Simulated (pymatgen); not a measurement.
# Simulated X-ray powder pattern of PbMoO₄

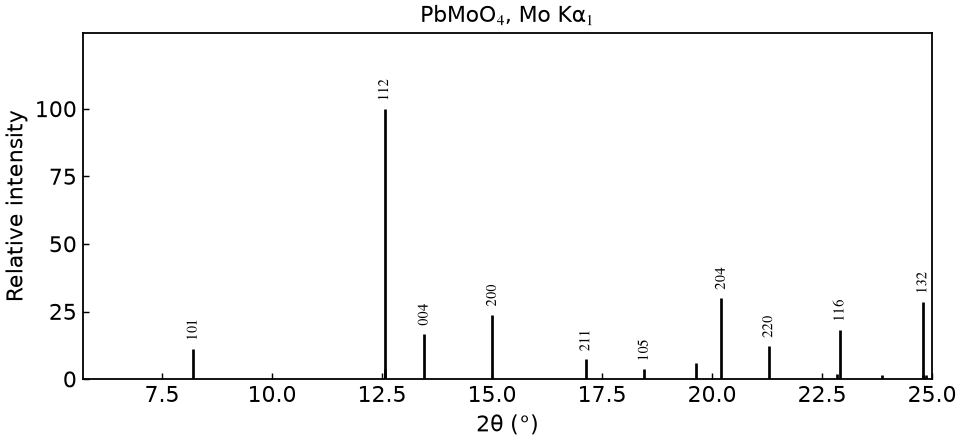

Wulfenite (PbMoO₄) in the tetragonal space group I4₁/a, with a = 5.431 Å and c = 12.107 Å. This is a computed pattern, not a measured one: kinematic X-ray intensities for Mo Kα₁ radiation (0.7093 Å) from 0° to 25°, with B factors of 0.8 to 1.4 Å² and neutral spherical atoms. Lines under 1 % of the strongest are left out.

The strongest line is (112) at 2θ = 12.56°, which by Bragg's law belongs to a spacing of 3.243 Å. The next strongest, (204) at 20.21°, reaches 30 % of it. No line with an odd h + k + l appears, since the cell is body-centred. The first line, (101) at 8.21°, comes from the widest-spaced planes that reflect noticeably, 4.955 Å apart.

Measured cost: 1.2 s on 1 thread of Intel Xeon 6975P-C (Granite Rapids), shared host (pymatgen, X-ray powder pattern, MoPbO4).
